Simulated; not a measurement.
**TaN: single-point calculation**

TaN (P-6m2, 2 atoms in the cell), computed with DFT, PBE, all-electron LAPW, no spin polarisation.

The structure derives from an entry of the Crystallography Open Database.

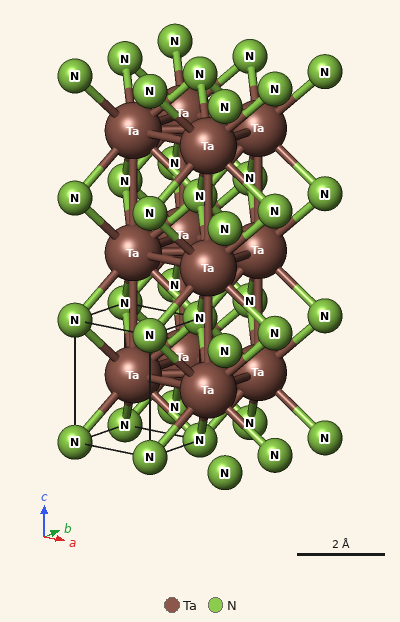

Fig. 1: The input geometry (ball-and-stick view of the cell of the calculation, repeated 2 × 2 × 3, seen slightly off an axis). Near neighbours in the crystal (not all of them lie inside the picture): Ta has 6 N at 2.20 Å and 8 Ta at 2.85 to 2.91 Å; N has 6 Ta at 2.20 Å.

## The input
```yaml
crystal:
  lattice:
    - [2.9083200731, 0.0, 0.0]
    - [-1.4541600366, 2.5186790657, 0.0]
    - [0.0, 0.0, 2.8538767967]
  atoms:
    - { symbol: Ta, position: [0.3333333333, 0.6666666667, 0.5] }
    - { symbol: "N", position: [0.0, 0.0, 0.0] }
kpoints:
  mp_grid: { grid: [12, 12, 10] }
scf:
  occupations: { method: cold, width: 0.05 }
hamiltonian:
  xc: pbe
  pseudopotentials: { kind: all_electron, lapw: { basis_error: 0.0005 } }
output:
  forces: true
  stress: true
  eigenvalues: true
```

Launched with:
```bash
dft run input.yaml --threads 1 --pin off --max-ram 2048MiB --backend cpu --events-out ev --progress --plain --runs-dir out
```

## Log
```
LAPW: plane waves up to 10.077 Å⁻¹, error target 5.0e-4 eV per atom; small_component_spin mean_spin; N in spheres of 0.935 Å, 7 of its electrons in bands, Dirac shells []; Ta in spheres of 1.269 Å, 43 of its electrons in bands, Dirac shells [] (how accurate: hamiltonian.pseudopotentials.lapw.basis_error, Limitations)
Engine: dft, aarch64-unknown-linux-gnu
Pseudopotentials: kind: all_electron
Pseudopotential: Ta, LAPW, valence charge 43, lapw/all_electron/scalar/gaussian/Ta, Koelling and Harmon's equation, gaussian nucleus
Pseudopotential: N, LAPW, valence charge 7, lapw/all_electron/scalar/gaussian/N, Koelling and Harmon's equation, gaussian nucleus
Functional definition: PBE
  parameter kappa = 0.804
  parameter beta = 0.06672455060314922
  exchange = pbe_x(kappa = kappa, mu = beta*pi^2/3)
  correlation = pbe_c(beta = beta)
Crystal: 2 atoms, lattice volume = 20.905 Å³
Basis set: ecut = 386.90808129052544 eV, 381 PW (Γ), exchange–correlation at level 2
Bands: 30, of which v1, the nominal top of the filled ones, is band 25 counted from 1 (24 counted from 0)
Symmetry: 12 space group operations
Space group: P-6m2 (ITA 187), of the structure as read, at distance tolerance 2.8e-5 Å
k-points: 114 of 1440 (time reversal used)
Non-local potential: Ta, projectors of the file, none
Non-local potential: N, projectors of the file, none
Initial density: superposition of atomic densities (chi_scale 0.1, normalization cell, long waves kept (reshape's long-wave potential 0.00 eV rms))
Initial wavefunctions: plane waves of lowest kinetic energy (no species holds an atomic orbital)
Functional: x = pbe(κ = 0.804, μ = 0.2195149727645171), c = pbe(β = 0.06672455060314922)
iter 1 solved again at ethr=6.62e-3 eV; its pass at ethr=1.00e-1 eV (dr2=3.31e0 eV) is discarded
SCF iter   1: F=—  HF=-426062.819117 eV  |F-HF|=—  |Δ(HF+E_count)|=         —  Δρ=1.20e-1  dr2=3.31e0  ethr=6.62e-3  ⟨swp⟩=2.0  Hψ=21768  notcnv=0
preconditioner: auto → none  [insulator: Δε(μ)=0.068 eV  Ē_g=23.215 eV  σ=0.050 eV  W_gap=0.82  n_scr=8 (ndim 8)  ℏωp=44.5 eV  f_vac=0.000  D(μ)=0.07/eV (n_scr^D=0)  ε∞_Penn≈4.7]
SCF iter   2: F=—  HF=-426062.241003 eV  |F-HF|=—  |Δ(HF+E_count)|=   5.78e-1  S|Δr|=    0.00e0  Δρ=7.30e-2  dr2=1.34e0  ethr=6.61e-3  ⟨swp⟩=3.0  Hψ=10252  notcnv=0
iter 3 solved again at ethr=1.05e-4 eV; its pass at ethr=2.67e-3 eV (dr2=5.24e-2 eV) is discarded
SCF iter   3: F=—  HF=-426061.457235 eV  |F-HF|=—  |Δ(HF+E_count)|=   7.84e-1  S|Δr|=    0.00e0  Δρ=1.80e-2  dr2=5.24e-2  ethr=1.05e-4  ⟨swp⟩=2.0  Hψ=17681  notcnv=0
SCF iter   4: F=—  HF=-426061.460938 eV  |F-HF|=—  |Δ(HF+E_count)|=         —  Δρ=2.32e-3  dr2=1.17e-3  ethr=1.05e-4  ⟨swp⟩=2.0  Hψ=10775  notcnv=0
the basis was enlarged: its passes take 2.6 MiB over the memory plan, 1 of 1 planned eigensolver slots
SCF iter   5: F=—  HF=-426061.456362 eV  |F-HF|=—  |Δ(HF+E_count)|=   4.58e-3  S|Δr|=    0.00e0  Δρ=1.65e-3  dr2=7.47e-4  ethr=2.35e-6  ⟨swp⟩=2.0  Hψ=10263  notcnv=0
SCF iter   6: F=—  HF=-426061.455893 eV  |F-HF|=—  |Δ(HF+E_count)|=   4.68e-4  S|Δr|=    0.00e0  Δρ=4.07e-4  dr2=2.70e-5  ethr=1.49e-6  ⟨swp⟩=2.0  Hψ=10263  notcnv=0
SCF iter   7: F=—  HF=-426061.455888 eV  |F-HF|=—  |Δ(HF+E_count)|=   5.02e-6  S|Δr|=    0.00e0  Δρ=4.58e-5  dr2=3.68e-7  ethr=5.41e-8  ⟨swp⟩=2.1  Hψ=10271  notcnv=0
SCF iter   8: F=-426061.455888 eV  HF=-426061.455888 eV  |F-HF|=5.12e-9  |Δ(HF+E_count)|=   5.05e-8  S|Δr|=    0.00e0  Δρ=7.36e-6  dr2=8.23e-9  ethr=7.37e-10  ⟨swp⟩=2.9  Hψ=10569  notcnv=0
SCF 1 converged in 8 iterations: F = -426061.455888 eV  dr2 = 8.23e-9
SCF converged after 8 iterations
Stability not checked: this state was not tested for a lower state beside it, because cold or Methfessel-Paxton smearing, or corrected tetrahedra, fill the levels in a way that the test cannot read (fill_not_monotonic; see scf.lower_state_search)
Free energy (F): -426061.455888 eV
Harris-Foulkes:  -426061.455888 eV  (|F-HF|=5.12e-9)
Internal energy: -426061.455851 eV  (E = F + TS)
E sigma→0 (E₀):  -426061.455876 eV
Entropy (-TS):   -0.000037 eV (-0.018 meV/atom)
Fermi energy:    26.419234 eV
--- Per-component energies (eV) ---
  E_band       = -4683.853202
  E_kinetic    = 475429.372041
  E_xc         = -8813.414600
  E_electrostatic = -892677.413292  (all electrons and nuclei)
  E_smearing   = -0.000037  (= −TS)
  E_closure    = 0.000000  (closes the sum)
  E_atoms      = -426041.112071  (free atoms, spherical and without spin; not in F)
  Σ components = -426061.455888   (vs F -426061.455888, Δ=0.00e0)
  Basis errors (estimates in eV, not in F): energy 1.7e-4 per atom: plane waves 1.5e-4 (8.2e-5 summed), levels above the bands 0.0e0, relativity 3.0e-8, radial functions 2.1e-5, core shells 5.6e-7; eigenvalues (radial functions only) 1.8e-6; not estimated: angular momenta, meshes, grids; target (lapw.basis_error) 5.0e-4; muffin-tin radii N 0.935 Å, Ta 1.269 Å
--- Forces (eV/Å), atoms counted from 1 ---
  atom   1  Ta     0.00000000    -0.00000000     0.00000000
  atom   2  N      0.00000000     0.00000000    -0.00000000
  max |Σ_I F_I| component: 7.86e-17 eV/Å
--- Stress (GPa, compression-positive) ---
       15.591082      -0.000000       0.000000
       -0.000000      15.591082      -0.000000
        0.000000      -0.000000      18.002020
  P = ⅓ Tr σ = 16.3947 GPa (163.947 kbar)
--- Band table (eV; the first three rows and the last of 114) ---
  k-point 0: bands = ["-369.3237", "-369.3074", "-369.3074", "-351.3997", "-190.8862", "-190.8862", "-190.8559", "-190.8539", "-190.8539", "-42.0879", "-8.4243", "-8.1538", "-8.1538", "6.1842", "6.2156", "6.2156", "6.2211", "6.2211", "6.2355", "6.3097", "8.3443", "21.5968", "21.5968", "21.9597", "23.3344", "28.7289", "30.0143", "30.0143", "30.4937", "30.4937"]
  k-point 1: bands = ["-369.3237", "-369.3074", "-369.3074", "-351.3997", "-190.8862", "-190.8862", "-190.8559", "-190.8539", "-190.8539", "-42.0824", "-8.5303", "-8.1452", "-8.1452", "6.1888", "6.2133", "6.2133", "6.2248", "6.2248", "6.2294", "6.3097", "8.5585", "21.2620", "21.6817", "21.6817", "23.9237", "28.8940", "28.8940", "29.0794", "31.2272", "31.2272"]
  k-point 2: bands = ["-369.3237", "-369.3074", "-369.3074", "-351.3997", "-190.8862", "-190.8862", "-190.8559", "-190.8539", "-190.8539", "-42.0679", "-8.7994", "-8.1225", "-8.1225", "6.1970", "6.2079", "6.2079", "6.2146", "6.2339", "6.2339", "6.3098", "9.1476", "19.9226", "21.9071", "21.9071", "25.1669", "27.6381", "27.6381", "29.9418", "31.3519", "31.3519"]
  k-point 113: bands = ["-369.3237", "-369.3074", "-369.3074", "-351.3997", "-190.8862", "-190.8862", "-190.8559", "-190.8539", "-190.8539", "-41.9342", "-9.1169", "-8.8350", "-8.7562", "6.1599", "6.2162", "6.2177", "6.2359", "6.2362", "6.2393", "6.2859", "10.4379", "17.8209", "19.6287", "22.3752", "25.9544", "31.0293", "31.5606", "33.2916", "34.1409", "36.0255"]
```

## Summary

| quantity | value |
| --- | --- |
| outcome | converged |
| space group (tolerance 0.01 Å) | P-6m2 (187) |
| electrons in bands (core shells apart) | 50 |
| free energy | −426061.4559 eV |
| Fermi energy | 26.419 eV |
| pressure | 16.39 GPa |
| largest force (length of the vector) | under 0.001 eV/Å |
| hardware | 1 thread of an Arm (aarch64) CPU, shared host |
| wall time | 52 s |
| peak memory | 0.48 GiB |

## Notes

Settings chosen away from the usual ones: scf.occupations.method = "cold", scf.occupations.width = 0.05. Spin–orbit coupling is left out, which matters for Ta. The cell is under a pressure of 16.4 GPa at this level, so it is not at its equilibrium volume.
